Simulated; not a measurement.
**Geometry relaxation of AuTe2 (part 1 of 2)**

System: AuTe2 (C2/m, 3 atoms in the cell).
Method: DFT PBEsol, scalar-relativistic, plane waves, PAW, no spin polarisation.

The structure derives from an entry of the Crystallography Open Database.

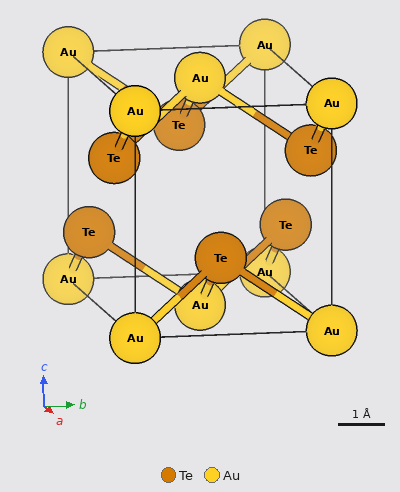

Fig. 1: The structure as given in the input (ball-and-stick view of the cell 2 times as large as that of the calculation, set on its symmetry axes, seen slightly off an axis). An atom can appear more than once, as a periodic image.

### Input file
```yaml
crystal:
  lattice:
    - [3.6064419482, -2.2108206518, 0.0]
    - [3.6064419482, 2.2108206518, 0.0]
    - [-0.0035517609, 0.0, 5.0858406553]
  atoms:
    - { symbol: Te, position: [0.6884, 0.6884, 0.7122] }
    - { symbol: Te, position: [0.3116, 0.3116, 0.2878] }
    - { symbol: Au, position: [0.0, 0.0, 0.0] }
basis:
  ecutwfc: 420
  ecutrho_ratio: 4
kpoints:
  mp_grid: { grid: [10, 10, 8] }
hamiltonian:
  xc: pbesol
scf:
  occupations: { method: gaussian, width: 0.05 }
output:
  forces: true
  stress: true
  eigenvalues: true
relax:
  f_tol: 0.01
  max_steps: 60
  cell: { stress_tol: 0.04 }
```

Hardware: 8 threads of Intel Xeon (Granite Rapids), 32 GiB of memory available, shared host.

Launch command:
```bash
dft run input.yaml --threads 8 --pin off --max-ram 15360MiB --backend cpu --events-out ev --progress --plain --runs-dir out
```

### The program's output
```
Engine: dft, x86_64-unknown-linux-gnu
Pseudopotentials: kind: paw
Pseudopotential: Te, paw, valence charge 16, recommended cutoff 420 eV (normal), Te.paw
Pseudopotential: Au, paw, valence charge 19, recommended cutoff 420 eV (normal), Au.paw
Functional definition: PBEsol
  exchange = pbesol_x
  correlation = pbesol_c
Crystal: 3 atoms, lattice volume = 81.101 Å³
Basis set: ecut = 420 eV, 1579 PW (Γ), exchange–correlation on 60×60×72 points (8 copies of the dense FFT grid, shifted against one another)
Bands: 31, of which v1, the nominal top of the filled ones, is band 26 counted from 1 (25 counted from 0)
Symmetry: 4 space group operations
Space group: C2/m (ITA 12), of the structure as read, at distance tolerance 4.3e-5 Å
k-points: 227 of 800
Non-local potential: Te, projectors of the file, l = 0: 2, l = 1: 2, l = 2: 2, l = 3: 2
Non-local potential: Au, projectors of the file, l = 0: 3, l = 1: 2, l = 2: 2, l = 3: 1
PAW form: soft (Blöchl's): semilocal exchange-correlation on the pseudo side does not see the compensation charge
PAW frozen core: Te, regenerated for the run's functional, and the local potential with it (the file was generated under x = pbe(κ = 0.804, μ = 0.2195149727645171), c = pbe(β = 0.06672455060314922))
PAW frozen core: Au, regenerated for the run's functional, and the local potential with it (the file was generated under x = pbe(κ = 0.804, μ = 0.2195149727645171), c = pbe(β = 0.06672455060314922))
PAW one-centre angular grid: Te, 590 points (default); XC on 64 Gauss nodes
PAW one-centre angular grid: Au, 590 points (default); XC on 64 Gauss nodes
Initial density: superposition of atomic densities (neutral atoms: chi_scale 0, normalization atom), corrected by the library's trained network
Initial wavefunctions: pseudopotential atomic-orbital guess
Functional: x = pbesol(κ = 0.804, μ = 0.12345679012345678), c = pbesol(β = 0.046)
SCF iter   1: F=—  HF=-26810.323643 eV  |F-HF|=—  |Δ(HF+E_count)|=         —  Δρ=3.57e-3  dr2=1.08e-2  ethr=1.77e-3  ⟨swp⟩=7.0  Hψ=31035  notcnv=0
preconditioner: auto → LDOS  [metal: Δε(μ)=0.018 eV  Ē_g=9.184 eV  σ=0.050 eV  W_gap=0.20  n_scr=22 (ndim 8)  ℏωp=19.8 eV  f_vac=0.015  D(μ)=1.17/eV (n_scr^D=2)  β→1.0]
SCF iter   2: F=—  HF=-26810.322128 eV  |F-HF|=—  |Δ(HF+E_count)|=   1.51e-3  Δρ=2.35e-3  dr2=4.36e-3  ethr=2.11e-5  ⟨swp⟩=2.0  Hψ=15394  notcnv=0  defer=269
preconditioner: auto → Kerker (q_TF=auto, 2.525 Å⁻¹)  [metal: Δε(μ)=0.020 eV  Ē_g=9.217 eV  σ=0.050 eV  W_gap=0.22  n_scr=22 (ndim 8)  ℏωp=19.8 eV  f_vac=0.010  D(μ)=1.24/eV (n_scr^D=2)  β→0.5]
SCF iter   3: F=—  HF=-26810.320361 eV  |F-HF|=—  |Δ(HF+E_count)|=   1.77e-3  Δρ=4.86e-4  dr2=1.75e-4  ethr=8.54e-6  ⟨swp⟩=2.4  Hψ=12225  notcnv=0  defer=269
SCF iter   4: F=—  HF=-26810.320404 eV  |F-HF|=—  |Δ(HF+E_count)|=   4.22e-5  Δρ=1.42e-4  dr2=2.22e-5  ethr=3.43e-7  ⟨swp⟩=2.0  Hψ=9210  notcnv=0  defer=269
SCF iter   5: F=—  HF=-26810.320406 eV  |F-HF|=—  |Δ(HF+E_count)|=   2.52e-6  Δρ=4.72e-5  dr2=3.62e-6  ethr=4.35e-8  ⟨swp⟩=2.0  Hψ=9025  notcnv=0  defer=269
SCF iter   6: F=—  HF=-26810.320406 eV  |F-HF|=—  |Δ(HF+E_count)|=   1.89e-7  Δρ=1.47e-5  dr2=3.15e-7  ethr=7.10e-9  ⟨swp⟩=2.2  Hψ=9624  notcnv=0  defer=269
SCF iter   7: F=-26810.320406 eV  HF=-26810.320406 eV  |F-HF|=2.14e-8  |Δ(HF+E_count)|=   1.41e-8  Δρ=5.15e-6  dr2=5.23e-8  ethr=1.96e-10  ⟨swp⟩=9.1  Hψ=31456  notcnv=0
SCF 1 converged in 7 iterations: F = -26810.320406 eV  dr2 = 5.23e-8
  greatest PAW one-centre occupation: 1.001 electrons in one spin orbital (limit 2), on the Au atom at site 2 (counted from 0), in its partial waves of l = 0
relax step   1: F+E_penalty+E_count = -26810.32040627 eV  Δ(F+E_penalty+E_count) = +0.000e0 eV  max|allowed force component| = 7.005e-2 eV/Å  Δτ_max = 0.0000 Å  P = -3.032 GPa  Ω = 81.101 Å³  (7 SCF iters, dr2 threshold 1.00e-7 eV, accepted)
Crystal: 3 atoms, lattice volume = 74.143 Å³
Basis set: ecut = 420 eV, 1433 PW (Γ), exchange–correlation on 60×60×72 points (8 copies of the dense FFT grid, shifted against one another)
Initial density: handed on by an earlier stage of this run
Initial wavefunctions: those handed on with the density
iter 1 solved again at ethr=2.06e-4 eV; its pass at ethr=3.10e-3 eV (dr2=1.05e-1 eV) is discarded
SCF iter   1: F=—  HF=-26810.382737 eV  |F-HF|=—  |Δ(HF+E_count)|=         —  Δρ=8.28e-3  dr2=1.06e-1  ethr=2.06e-4  ⟨swp⟩=2.0  Hψ=37909  notcnv=0
preconditioner: auto → Kerker (q_TF=auto, 2.563 Å⁻¹)  [metal: Δε(μ)=0.007 eV  Ē_g=9.563 eV  σ=0.050 eV  W_gap=0.08  n_scr=22 (ndim 8)  ℏωp=20.7 eV  f_vac=0.001  D(μ)=1.71/eV (n_scr^D=8)]
SCF iter   2: F=—  HF=-26810.362521 eV  |F-HF|=—  |Δ(HF+E_count)|=   2.02e-2  Δρ=3.24e-3  dr2=1.46e-2  ethr=2.06e-4  ⟨swp⟩=2.0  Hψ=9627  notcnv=0
SCF iter   3: F=—  HF=-26810.359517 eV  |F-HF|=—  |Δ(HF+E_count)|=   3.00e-3  Δρ=1.35e-3  dr2=2.20e-3  ethr=2.87e-5  ⟨swp⟩=1.7  Hψ=7601  notcnv=0
SCF iter   4: F=—  HF=-26810.359053 eV  |F-HF|=—  |Δ(HF+E_count)|=   4.64e-4  Δρ=2.57e-4  dr2=7.50e-5  ethr=4.30e-6  ⟨swp⟩=2.0  Hψ=12906  notcnv=0
SCF iter   5: F=—  HF=-26810.359045 eV  |F-HF|=—  |Δ(HF+E_count)|=   7.90e-6  Δρ=9.54e-5  dr2=1.44e-5  ethr=1.47e-7  ⟨swp⟩=2.0  Hψ=9319  notcnv=0
SCF iter   6: F=—  HF=-26810.359043 eV  |F-HF|=—  |Δ(HF+E_count)|=   2.37e-6  Δρ=2.74e-5  dr2=7.99e-7  ethr=2.82e-8  ⟨swp⟩=3.0  Hψ=11953  notcnv=0
SCF iter   7: F=-26810.359043 eV  HF=-26810.359043 eV  |F-HF|=1.03e-7  |Δ(HF+E_count)|=   6.31e-8  Δρ=1.12e-5  dr2=1.64e-7  ethr=5.88e-10  ⟨swp⟩=7.2  Hψ=31139  notcnv=0
SCF 2 converged in 7 iterations: F = -26810.359043 eV  dr2 = 1.64e-7
relax step   2: F+E_penalty+E_count = -26810.35904269 eV  Δ(F+E_penalty+E_count) = -3.864e-2 eV  max|allowed force component| = 3.013e-1 eV/Å  Δτ_max = 0.0400 Å  P = +3.085 GPa  Ω = 74.143 Å³  energy of the carried Pulay correction = +1.547e-3 eV  (7 SCF iters, dr2 threshold 3.00e-7 eV, accepted)
Crystal: 3 atoms, lattice volume = 76.854 Å³
Basis set: ecut = 420 eV, 1475 PW (Γ), exchange–correlation on 60×60×72 points (8 copies of the dense FFT grid, shifted against one another)
iter 1 solved again at ethr=2.58e-5 eV; its pass at ethr=3.10e-3 eV (dr2=1.32e-2 eV) is discarded
SCF iter   1: F=—  HF=-26810.400065 eV  |F-HF|=—  |Δ(HF+E_count)|=         —  Δρ=2.82e-3  dr2=1.34e-2  ethr=2.58e-5  ⟨swp⟩=1.9  Hψ=36803  notcnv=0
preconditioner: auto → Kerker (q_TF=auto, 2.548 Å⁻¹)  [metal: Δε(μ)=0.002 eV  Ē_g=9.505 eV  σ=0.050 eV  W_gap=0.02  n_scr=22 (ndim 8)  ℏωp=20.3 eV  f_vac=0.008  D(μ)=1.76/eV (n_scr^D=8)]
SCF iter   2: F=—  HF=-26810.397592 eV  |F-HF|=—  |Δ(HF+E_count)|=   2.47e-3  Δρ=1.27e-3  dr2=2.49e-3  ethr=2.58e-5  ⟨swp⟩=1.6  Hψ=7344  notcnv=0
SCF iter   3: F=—  HF=-26810.397119 eV  |F-HF|=—  |Δ(HF+E_count)|=   4.73e-4  Δρ=4.76e-4  dr2=2.72e-4  ethr=4.88e-6  ⟨swp⟩=2.0  Hψ=7829  notcnv=0
SCF iter   4: F=—  HF=-26810.397061 eV  |F-HF|=—  |Δ(HF+E_count)|=   5.74e-5  Δρ=8.82e-5  dr2=1.30e-5  ethr=5.33e-7  ⟨swp⟩=2.0  Hψ=12822  notcnv=0
SCF iter   5: F=—  HF=-26810.397059 eV  |F-HF|=—  |Δ(HF+E_count)|=   2.12e-6  Δρ=2.67e-5  dr2=1.06e-6  ethr=2.56e-8  ⟨swp⟩=2.0  Hψ=7959  notcnv=0
SCF iter   6: F=-26810.397059 eV  HF=-26810.397059 eV  |F-HF|=4.72e-8  |Δ(HF+E_count)|=   7.50e-8  Δρ=1.07e-5  dr2=1.21e-7  ethr=5.88e-10  ⟨swp⟩=7.0  Hψ=31872  notcnv=0
SCF 3 converged in 6 iterations: F = -26810.397059 eV  dr2 = 1.21e-7
relax step   3: F+E_penalty+E_count = -26810.39705900 eV  Δ(F+E_penalty+E_count) = -3.802e-2 eV  max|allowed force component| = 1.659e-1 eV/Å  Δτ_max = 0.0311 Å  P = +0.038 GPa  Ω = 76.854 Å³  energy of the carried Pulay correction = +9.279e-4 eV  (6 SCF iters, dr2 threshold 3.00e-7 eV, accepted)
Crystal: 3 atoms, lattice volume = 76.702 Å³
iter 1 solved again at ethr=1.64e-5 eV; its pass at ethr=3.10e-3 eV (dr2=8.37e-3 eV) is discarded
SCF iter   1: F=—  HF=-26810.414058 eV  |F-HF|=—  |Δ(HF+E_count)|=         —  Δρ=4.81e-3  dr2=8.22e-3  ethr=1.64e-5  ⟨swp⟩=2.0  Hψ=40123  notcnv=0
preconditioner: auto → Kerker (q_TF=auto, 2.549 Å⁻¹)  [metal: Δε(μ)=0.007 eV  Ē_g=9.433 eV  σ=0.050 eV  W_gap=0.07  n_scr=22 (ndim 8)  ℏωp=20.3 eV  f_vac=0.006  D(μ)=1.08/eV (n_scr^D=2)]
SCF iter   2: F=—  HF=-26810.413424 eV  |F-HF|=—  |Δ(HF+E_count)|=   6.33e-4  Δρ=2.76e-3  dr2=3.04e-3  ethr=1.61e-5  ⟨swp⟩=1.0  Hψ=7037  notcnv=0
SCF iter   3: F=—  HF=-26810.413152 eV  |F-HF|=—  |Δ(HF+E_count)|=   2.73e-4  Δρ=3.46e-4  dr2=1.14e-4  ethr=5.97e-6  ⟨swp⟩=1.6  Hψ=10375  notcnv=0
SCF iter   4: F=—  HF=-26810.413141 eV  |F-HF|=—  |Δ(HF+E_count)|=   1.09e-5  Δρ=1.11e-4  dr2=1.13e-5  ethr=2.23e-7  ⟨swp⟩=3.0  Hψ=12371  notcnv=0
SCF iter   5: F=—  HF=-26810.413138 eV  |F-HF|=—  |Δ(HF+E_count)|=   2.71e-6  Δρ=3.02e-5  dr2=9.52e-7  ethr=2.21e-8  ⟨swp⟩=3.0  Hψ=13115  notcnv=0
SCF iter   6: F=-26810.413138 eV  HF=-26810.413138 eV  |F-HF|=6.42e-8  |Δ(HF+E_count)|=   3.77e-9  Δρ=1.19e-5  dr2=1.48e-7  ethr=5.88e-10  ⟨swp⟩=6.8  Hψ=29538  notcnv=0
SCF 4 converged in 6 iterations: F = -26810.413138 eV  dr2 = 1.48e-7
relax step   4: F+E_penalty+E_count = -26810.41313830 eV  Δ(F+E_penalty+E_count) = -1.608e-2 eV  max|allowed force component| = 2.291e-1 eV/Å  Δτ_max = 0.0971 Å  P = -0.985 GPa  Ω = 76.702 Å³  energy of the carried Pulay correction = +9.620e-4 eV  (6 SCF iters, dr2 threshold 3.00e-7 eV, accepted)
Crystal: 3 atoms, lattice volume = 76.058 Å³
Basis set: ecut = 420 eV, 1469 PW (Γ), exchange–correlation on 60×60×72 points (8 copies of the dense FFT grid, shifted against one another)
iter 1 solved again at ethr=1.15e-5 eV; its pass at ethr=3.10e-3 eV (dr2=5.85e-3 eV) is discarded
SCF iter   1: F=—  HF=-26810.423062 eV  |F-HF|=—  |Δ(HF+E_count)|=         —  Δρ=2.35e-3  dr2=5.49e-3  ethr=1.15e-5  ⟨swp⟩=2.0  Hψ=39084  notcnv=0
preconditioner: auto → Kerker (q_TF=auto, 2.552 Å⁻¹)  [metal: Δε(μ)=0.006 eV  Ē_g=9.514 eV  σ=0.050 eV  W_gap=0.07  n_scr=22 (ndim 8)  ℏωp=20.4 eV  f_vac=0.006  D(μ)=1.07/eV (n_scr^D=2)]
SCF iter   2: F=—  HF=-26810.422016 eV  |F-HF|=—  |Δ(HF+E_count)|=   1.05e-3  Δρ=9.86e-4  dr2=7.01e-4  ethr=1.08e-5  ⟨swp⟩=2.0  Hψ=7855  notcnv=0
SCF iter   3: F=—  HF=-26810.421913 eV  |F-HF|=—  |Δ(HF+E_count)|=   1.03e-4  Δρ=3.69e-4  dr2=8.38e-5  ethr=1.37e-6  ⟨swp⟩=2.1  Hψ=8805  notcnv=0
SCF iter   4: F=—  HF=-26810.421904 eV  |F-HF|=—  |Δ(HF+E_count)|=   8.47e-6  Δρ=5.75e-5  dr2=4.30e-6  ethr=1.64e-7  ⟨swp⟩=2.1  Hψ=12577  notcnv=0
SCF iter   5: F=—  HF=-26810.421904 eV  |F-HF|=—  |Δ(HF+E_count)|=   4.91e-7  Δρ=1.42e-5  dr2=3.19e-7  ethr=8.42e-9  ⟨swp⟩=2.0  Hψ=8159  notcnv=0
SCF iter   6: F=-26810.421904 eV  HF=-26810.421904 eV  |F-HF|=1.29e-8  |Δ(HF+E_count)|=   1.26e-8  Δρ=4.42e-6  dr2=3.16e-8  ethr=5.88e-10  ⟨swp⟩=6.6  Hψ=28939  notcnv=0
SCF 5 converged in 6 iterations: F = -26810.421904 eV  dr2 = 3.16e-8
relax step   5: F+E_penalty+E_count = -26810.42190382 eV  Δ(F+E_penalty+E_count) = -8.766e-3 eV  max|allowed force component| = 3.692e-2 eV/Å  Δτ_max = 0.0352 Å  P = +0.009 GPa  Ω = 76.058 Å³  energy of the carried Pulay correction = +1.107e-3 eV  (6 SCF iters, dr2 threshold 3.00e-7 eV, accepted)
Crystal: 3 atoms, lattice volume = 76.020 Å³
iter 1 solved again at ethr=5.03e-7 eV; its pass at ethr=3.10e-3 eV (dr2=2.57e-4 eV) is discarded
SCF iter   1: F=—  HF=-26810.422356 eV  |F-HF|=—  |Δ(HF+E_count)|=         —  Δρ=6.53e-4  dr2=2.49e-4  ethr=5.03e-7  ⟨swp⟩=2.4  Hψ=41913  notcnv=0
preconditioner: auto → Kerker (q_TF=auto, 2.553 Å⁻¹)  [metal: Δε(μ)=0.011 eV  Ē_g=9.528 eV  σ=0.050 eV  W_gap=0.12  n_scr=22 (ndim 8)  ℏωp=20.4 eV  f_vac=0.006  D(μ)=1.04/eV (n_scr^D=2)]
SCF iter   2: F=—  HF=-26810.422318 eV  |F-HF|=—  |Δ(HF+E_count)|=   3.77e-5  Δρ=3.82e-4  dr2=9.44e-5  ethr=4.88e-7  ⟨swp⟩=1.0  Hψ=7037  notcnv=0
SCF iter   3: F=—  HF=-26810.422302 eV  |F-HF|=—  |Δ(HF+E_count)|=   1.60e-5  Δρ=5.44e-5  dr2=1.91e-6  ethr=1.85e-7  ⟨swp⟩=2.9  Hψ=12430  notcnv=0
SCF iter   4: F=-26810.422302 eV  HF=-26810.422302 eV  |F-HF|=3.56e-8  |Δ(HF+E_count)|=   9.84e-8  Δρ=1.34e-5  dr2=1.68e-7  ethr=5.88e-10  ⟨swp⟩=7.0  Hψ=31469  notcnv=0
SCF 6 converged in 4 iterations: F = -26810.422302 eV  dr2 = 1.68e-7
relax step   6: F+E_penalty+E_count = -26810.42230228 eV  Δ(F+E_penalty+E_count) = -3.985e-4 eV  max|allowed force component| = 5.734e-3 eV/Å  Δτ_max = 0.0183 Å  P = -0.009 GPa  Ω = 76.020 Å³  energy of the carried Pulay correction = +1.116e-3 eV  (4 SCF iters, dr2 threshold 3.00e-7 eV, accepted)
Crystal: 3 atoms, lattice volume = 76.025 Å³
iter 1 solved again at ethr=3.50e-7 eV; its pass at ethr=3.10e-3 eV (dr2=1.78e-4 eV) is discarded
SCF iter   1: F=—  HF=-26810.422743 eV  |F-HF|=—  |Δ(HF+E_count)|=         —  Δρ=2.44e-4  dr2=3.34e-5  ethr=3.50e-7  ⟨swp⟩=3.0  Hψ=37714  notcnv=0
preconditioner: auto → Kerker (q_TF=auto, 2.553 Å⁻¹)  [metal: Δε(μ)=0.012 eV  Ē_g=9.527 eV  σ=0.050 eV  W_gap=0.13  n_scr=22 (ndim 8)  ℏωp=20.4 eV  f_vac=0.006  D(μ)=1.17/eV (n_scr^D=2)]
SCF iter   2: F=—  HF=-26810.422739 eV  |F-HF|=—  |Δ(HF+E_count)|=   4.35e-6  Δρ=1.40e-4  dr2=1.19e-5  ethr=6.55e-8  ⟨swp⟩=1.0  Hψ=7037  notcnv=0
SCF iter   3: F=-26810.422736 eV  HF=-26810.422737 eV  |F-HF|=8.25e-8  |Δ(HF+E_count)|=   2.45e-6  Δρ=1.84e-5  dr2=2.66e-7  ethr=5.88e-10  ⟨swp⟩=5.6  Hψ=36602  notcnv=0
SCF 7 converged in 3 iterations: F = -26810.422736 eV  dr2 = 2.66e-7
relax step   7: F+E_penalty+E_count = -26810.42273649 eV  Δ(F+E_penalty+E_count) = -4.342e-4 eV  max|allowed force component| = 5.335e-4 eV/Å  Δτ_max = 0.0062 Å  P = -0.016 GPa  Ω = 76.025 Å³  energy of the carried Pulay correction = +1.115e-3 eV  (3 SCF iters, dr2 threshold 3.00e-7 eV, accepted)
Initial wavefunctions: pseudopotential atomic-orbital guess (no wavefunctions were taken with the density)
iter 1 solved again at ethr=7.06e-8 eV; its pass at ethr=3.10e-3 eV (dr2=3.60e-5 eV) is discarded
```

Cost: the PBEsol cell relaxation behind this (3 atoms in its input) took 15 s (wall time) on 8 threads of Intel Xeon 6975P-C (Granite Rapids). The machine was shared with other jobs. The program was a development build.
